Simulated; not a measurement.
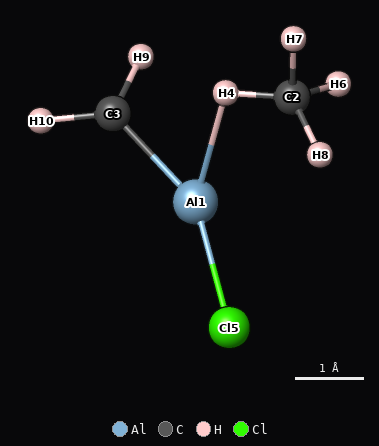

Figure 1. The starting structure (ball-and-stick view, seen at a tilt; atoms are numbered from 1 in the order of the input). Sticks mark near contacts. Bond lengths as drawn: Al–C 1.81 Å, Al–Cl 2.10 Å, Al–H 1.86 Å and C–H 1.00 to 1.11 Å.

**Geometry relaxation, with input and output: C2H6AlCl (part 1 of 2)**

The run: geometry relaxation of C2H6AlCl. Method and program: RKS PBE0-D4/def2-TZVP.

The geometry is a transition state displaced along its imaginary mode. The reaction was set up to form C2–H4 and to break Al1–C2 and C3–H4 (atoms counted from 1 in the order of the input); sticks are drawn by distance alone. Figures and captions count atoms from 1; the log counts them from 0 in places.

## Input file
```yaml
crystal:
  periodic: [false, false, false]
  atoms:
    - {symbol: Al, position_ang: [-1.042872, 0.061815, -0.624266]}
    - {symbol: C, position_ang: [0.770287, 0.861436, 0.580751]}
    - {symbol: C, position_ang: [-0.519320, -1.636963, -0.286312]}
    - {symbol: H, position_ang: [0.625623, -0.044506, 0.186105]}
    - {symbol: Cl, position_ang: [-1.509775, 1.566890, -2.019537]}
    - {symbol: H, position_ang: [0.279099, 1.099219, 1.535417]}
    - {symbol: H, position_ang: [1.834623, 0.691490, 0.765602]}
    - {symbol: H, position_ang: [0.713759, 1.759608, -0.067087]}
    - {symbol: H, position_ang: [-0.423353, -1.838878, 0.796210]}
    - {symbol: H, position_ang: [-0.728071, -2.520111, -0.866783]}
basis:
  gaussian: {orbitals: def2-TZVP}
hamiltonian: {xc: pbe0, dispersion: d4}
relax: {f_tol: 0.005, max_steps: 200}
```

Machine: 4 threads of Intel Xeon @ 2.50GHz, 180 GiB of memory available, shared host.

Launched with:
```bash
dft run in.yaml --threads 4 --pin off --events-out ev --progress --plain --max-ram 9574MiB
```

## What the program printed
```
Functional definition: PBE0
  name "PBE0"
  cite "Adamo & Barone, J. Chem. Phys. 110, 6158 (1999) doi:10.1063/1.478522"
  cite "Perdew, Burke & Ernzerhof, Phys. Rev. Lett. 77, 3865 (1996) doi:10.1103/PhysRevLett.77.3865"
  parent pbe
  parameter a = 0.25
  parameter kappa = 0.804
  parameter beta = 0.06672455060314922
  exchange = (1 - a)*pbe_x(kappa = kappa, mu = beta*pi^2/3) + a*exact_x
  correlation = pbe_c(beta = beta)
1171 factors; their error is unknown
mean field evaluation 1: about -21267.2828 eV, gradient 7.6e1 eV
mean field evaluation 2: about -21236.9579 eV, gradient 1.1e2 eV
mean field evaluation 4: about -21281.4754 eV, gradient 1.0e1 eV
mean field evaluation 8: about -21281.7113 eV, gradient 1.2e-1 eV
mean field evaluation 16: about -21281.7525 eV, gradient 2.5e-3 eV
mean field -21281.75245820 eV, -782.0899775490 hartree, gradient 6.1e-5 eV, S^2 0.000000; 0 other end points of the search recorded, 0 dependent functions left out
the calculation of the forces begins
reference -21281.75248985 eV, -782.0899787119 hartree; 24, 24 occupied and 148, 148 virtual orbitals, 1171 factors
relax step   1: F+E_penalty+E_count = -21281.91496279 eV  Δ(F+E_penalty+E_count) = +0.000e0 eV  max|allowed force component| = 5.596e0 eV/Å  Δτ_max = 0.0000 Å  (30 SCF iters, accepted)
these checks for a lower state are left out or cut short: starts, cluster_reference, orbital_swaps, neighbouring_geometries, increment
1171 factors; their error is unknown
mean field -21282.19669463 eV, -782.1063029367 hartree, gradient 2.7e-5 eV, S^2 0.000000; 0 other end points of the search recorded, 0 dependent functions left out
[... from here on the field's lines of each further geometry are left out, up to the last ...]
relax step   2: F+E_penalty+E_count = -21282.35731869 eV  Δ(F+E_penalty+E_count) = -4.424e-1 eV  max|allowed force component| = 1.695e0 eV/Å  Δτ_max = 0.1949 Å  (31 SCF iters, accepted)
relax step   3: F+E_penalty+E_count = -21282.49557829 eV  Δ(F+E_penalty+E_count) = -1.383e-1 eV  max|allowed force component| = 8.060e-1 eV/Å  Δτ_max = 0.2000 Å  (32 SCF iters, accepted)
relax step   4: F+E_penalty+E_count = -21282.57212462 eV  Δ(F+E_penalty+E_count) = -7.655e-2 eV  max|allowed force component| = 5.300e-1 eV/Å  Δτ_max = 0.2000 Å  (32 SCF iters, accepted)
relax step   5: F+E_penalty+E_count = -21282.61582969 eV  Δ(F+E_penalty+E_count) = -4.371e-2 eV  max|allowed force component| = 2.849e-1 eV/Å  Δτ_max = 0.1657 Å  (31 SCF iters, accepted)
relax step   6: F+E_penalty+E_count = -21282.62740498 eV  Δ(F+E_penalty+E_count) = -1.158e-2 eV  max|allowed force component| = 2.499e-1 eV/Å  Δτ_max = 0.0577 Å  (32 SCF iters, accepted)
relax step   7: F+E_penalty+E_count = -21282.63200704 eV  Δ(F+E_penalty+E_count) = -4.602e-3 eV  max|allowed force component| = 1.498e-1 eV/Å  Δτ_max = 0.0627 Å  (31 SCF iters, accepted)
relax step   8: F+E_penalty+E_count = -21282.63409527 eV  Δ(F+E_penalty+E_count) = -2.088e-3 eV  max|allowed force component| = 3.161e-1 eV/Å  Δτ_max = 0.1068 Å  (32 SCF iters, accepted)
relax step   9: F+E_penalty+E_count = -21282.64312250 eV  Δ(F+E_penalty+E_count) = -9.027e-3 eV  max|allowed force component| = 1.218e-1 eV/Å  Δτ_max = 0.0823 Å  (32 SCF iters, accepted)
relax step  10: F+E_penalty+E_count = -21282.64919115 eV  Δ(F+E_penalty+E_count) = -6.069e-3 eV  max|allowed force component| = 3.627e-1 eV/Å  Δτ_max = 0.1737 Å  (32 SCF iters, accepted)
relax step  11: F+E_penalty+E_count = -21282.65570739 eV  Δ(F+E_penalty+E_count) = -6.516e-3 eV  max|allowed force component| = 1.282e-1 eV/Å  Δτ_max = 0.0417 Å  (33 SCF iters, accepted)
relax step  12: F+E_penalty+E_count = -21282.65636513 eV  Δ(F+E_penalty+E_count) = -6.577e-4 eV  max|allowed force component| = 7.193e-2 eV/Å  Δτ_max = 0.0700 Å  (31 SCF iters, accepted)
relax step  13: F+E_penalty+E_count = -21282.65814323 eV  Δ(F+E_penalty+E_count) = -1.778e-3 eV  max|allowed force component| = 6.430e-2 eV/Å  Δτ_max = 0.0467 Å  (32 SCF iters, accepted)
relax step  14: F+E_penalty+E_count = -21282.65855747 eV  Δ(F+E_penalty+E_count) = -4.142e-4 eV  max|allowed force component| = 3.735e-2 eV/Å  Δτ_max = 0.0249 Å  (32 SCF iters, accepted)
relax step  15: F+E_penalty+E_count = -21282.65887682 eV  Δ(F+E_penalty+E_count) = -3.193e-4 eV  max|allowed force component| = 5.650e-2 eV/Å  Δτ_max = 0.0423 Å  (32 SCF iters, accepted)
relax step  16: F+E_penalty+E_count = -21282.65898354 eV  Δ(F+E_penalty+E_count) = -1.067e-4 eV  max|allowed force component| = 4.330e-2 eV/Å  Δτ_max = 0.0102 Å  (33 SCF iters, accepted)
relax step  17: F+E_penalty+E_count = -21282.65910794 eV  Δ(F+E_penalty+E_count) = -1.244e-4 eV  max|allowed force component| = 7.173e-3 eV/Å  Δτ_max = 0.0214 Å  (31 SCF iters, accepted)
relax step  18: F+E_penalty+E_count = -21282.65911854 eV  Δ(F+E_penalty+E_count) = -1.060e-5 eV  max|allowed force component| = 4.471e-3 eV/Å  Δτ_max = 0.0086 Å  (33 SCF iters, accepted)
the calculation of the forces begins
reference -21282.48379962 eV, -782.1168538504 hartree; 24, 24 occupied and 148, 148 virtual orbitals, 1171 factors
relax step  19: F+E_penalty+E_count = -21282.65911522 eV  Δ(F+E_penalty+E_count) = +3.318e-6 eV  max|allowed force component| = 2.248e-3 eV/Å  Δτ_max = 0.0052 Å  (34 SCF iters, accepted)
1171 factors; their error is unknown
mean field evaluation 160: about -21282.4838 eV, gradient 1.1e-3 eV
```

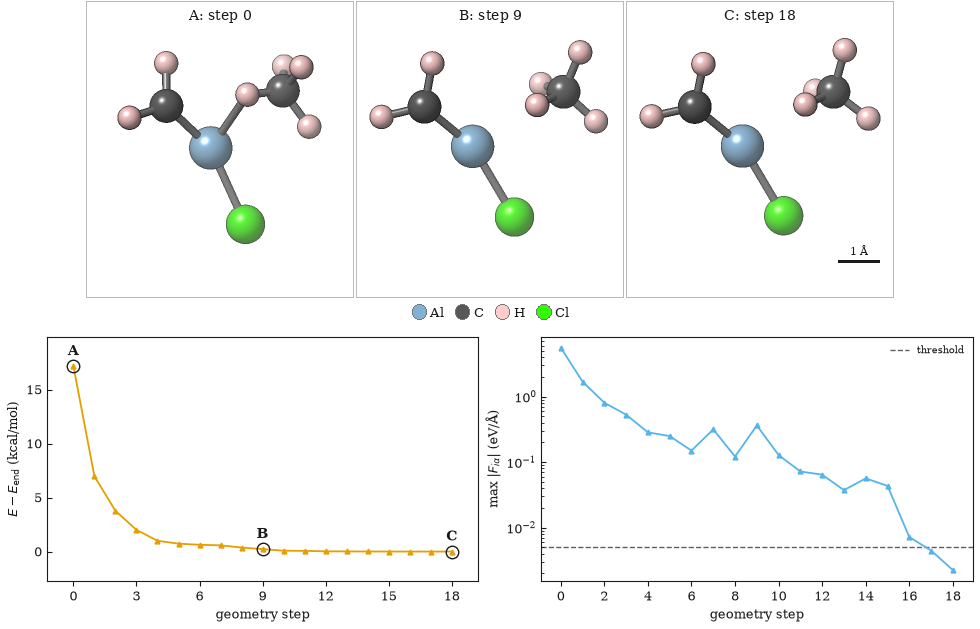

Figure 2. Frames of the relaxation (ball-and-stick view, seen at a tilt) above the curves, on which the letters mark them (the first geometry is step 0 here and step 1 in the log).

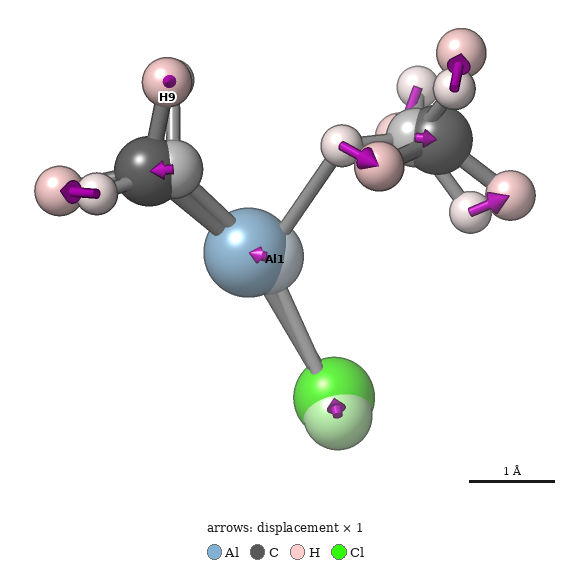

Figure 3. Start (faint) and end (solid) with the displacements as pink arrows, at true length (ball-and-stick view, seen at a tilt). The two geometries are laid on each other by the best rigid fit. The largest moves after the best rigid fit, 0.68 Å, are those of H7 and H10. Largest moves by element: H 0.68 Å, C 0.29 Å, Cl 0.26 Å, Al 0.22 Å. Among the contacts that change: Al1–H4 1.858 → 2.239 Å, C2–H4 0.999 → 1.102 Å, C2–H8 1.109 → 1.087 Å, Al1–Cl5 2.105 → 2.088 Å. Among the angles that change: H4–C2–H7 93.8° → 105.9°, H4–C2–H8 119.8° → 109.5°, Al1–C3–H10 127.8° → 120.3°. After 18 geometry steps the energy has fallen by 17.2 kcal/mol. Largest force component: 5.6 eV/Å at the start, 0.0022 eV/Å at the end. (Atoms are counted from 1 in the order of the input.)

```
mean field -21282.48376697 eV, -782.1168526504 hartree, gradient 3.3e-5 eV, S^2 0.000000; 1 other end points of the search recorded, 0 dependent functions left out
the calculation of the forces begins
reference -21282.48379962 eV, -782.1168538504 hartree; 24, 24 occupied and 148, 148 virtual orbitals, 1171 factors
Total energy: -21282.65914787 eV, -782.1232977799 hartree
Atom 0 at    -1.075790    -0.165299    -0.642587 Å, force    -0.002248    -0.000423     0.000958 eV/Å
Atom 1 at     0.938046     1.071696     0.552793 Å, force    -0.002174     0.000267    -0.000318 eV/Å
Atom 2 at    -0.664199    -1.883658    -0.327638 Å, force    -0.000021    -0.001381     0.000189 eV/Å
Atom 3 at     1.071306     0.234912    -0.151047 Å, force     0.000766    -0.001000    -0.000662 eV/Å
Atom 4 at    -1.566854     1.505695    -1.794810 Å, force     0.001975    -0.000196     0.001392 eV/Å
Atom 5 at    -0.069156     1.146212     0.986170 Å, force    -0.000305    -0.000754    -0.000552 eV/Å
Atom 6 at     1.613373     0.872604     1.383868 Å, force    -0.000144     0.000490    -0.000621 eV/Å
Atom 7 at     1.177757     2.007400     0.054613 Å, force     0.001664     0.001887    -0.000044 eV/Å
Atom 8 at    -0.071531    -2.115996     0.554728 Å, force    -0.000236     0.000191     0.000391 eV/Å
Atom 9 at    -1.352951    -2.673567    -0.615991 Å, force     0.000724     0.000920    -0.000732 eV/Å
Dipole moment:     0.243346     0.471491     0.281827 e Å
```

## Trajectory as extended XYZ (Å, eV, eV/Å), 19 frames, from step=1 to step=19
```
10
Properties=species:S:1:pos:R:3:forces:R:3 step=1 energy=-21281.91496
Al   -1.0429    0.0618   -0.6243   -0.3900  -0.1615  -0.4270
C     0.7703    0.8614    0.5808    1.1792   5.5959   2.3248
C    -0.5193   -1.6370   -0.2863    0.0853  -0.2218   0.2328
H     0.6256   -0.0445    0.1861   -0.8842  -4.3166  -1.8355
Cl   -1.5098    1.5669   -2.0195    0.1018  -0.0138   0.1067
H     0.2791    1.0992    1.5354    0.1516  -0.3328  -0.2596
H     1.8346    0.6915    0.7656    0.0905   0.3512   0.1992
H     0.7138    1.7596   -0.0671    0.0138  -0.5858   0.0956
H    -0.4234   -1.8389    0.7962    0.1338  -0.0151  -0.4141
H    -0.7281   -2.5201   -0.8668   -0.4818  -0.2998  -0.0228
10
Properties=species:S:1:pos:R:3:forces:R:3 step=2 energy=-21282.35732
Al   -1.0247    0.0200   -0.6533   -0.2786  -0.1859  -0.3311
C     0.7948    0.9250    0.6135    0.6080   1.6953   0.7304
C    -0.5379   -1.6980   -0.3371   -0.1122  -0.3310   0.0768
H     0.6504   -0.0597    0.1984   -0.1833  -1.1431  -0.4591
Cl   -1.4800    1.5573   -2.0128    0.0785  -0.0151   0.0910
H     0.2815    1.1321    1.5541    0.0038  -0.1678  -0.0897
H     1.8632    0.7988    0.8175   -0.0130   0.2403   0.1040
H     0.7059    1.7848   -0.0625   -0.0379  -0.2619   0.0001
H    -0.3435   -1.8707    0.7353    0.0461  -0.0828  -0.3532
H    -0.9098   -2.5894   -0.8530   -0.1115   0.2521   0.2308
10
Properties=species:S:1:pos:R:3:forces:R:3 step=3 energy=-21282.49558
Al   -1.0210   -0.0266   -0.6865   -0.1614   0.0072  -0.1565
C     0.8222    0.9508    0.6093    0.4943   0.8060   0.3569
C    -0.5778   -1.7360   -0.3333   -0.1030  -0.4613   0.1227
H     0.7954   -0.0091    0.0702   -0.1197  -0.3370  -0.1123
Cl   -1.4249    1.5531   -2.0005    0.0151   0.0192  -0.0024
H     0.2173    1.0044    1.5200    0.0678  -0.1516  -0.1952
H     1.8817    0.9365    0.8943   -0.1485   0.1182   0.1031
H     0.6817    1.8409   -0.0124   -0.0533  -0.1706   0.0387
H    -0.3006   -1.9116    0.7159    0.0465   0.0009  -0.2577
H    -1.0738   -2.6024   -0.7769   -0.0377   0.1689   0.1029
10
Properties=species:S:1:pos:R:3:forces:R:3 step=4 energy=-21282.57212
Al   -0.9795   -0.0695   -0.6839   -0.2591  -0.2871  -0.1943
C     0.8645    1.0121    0.6225    0.3552   0.5300   0.3031
C    -0.6451   -1.8205   -0.3673   -0.0068  -0.0046   0.2342
H     0.9099    0.0576    0.0743   -0.0301  -0.2468  -0.0913
Cl   -1.4068    1.5183   -1.9861    0.0485  -0.0134   0.0487
H     0.1971    1.0061    1.4909    0.0963  -0.0973  -0.1796
H     1.9000    1.0795    0.9800   -0.1884   0.0444   0.0406
H     0.6851    1.8827   -0.0141   -0.0335  -0.1445   0.0407
H    -0.2548   -2.0369    0.6361   -0.0132   0.0131  -0.2423
H    -1.2705   -2.6294   -0.7523    0.0311   0.2063   0.0402
```
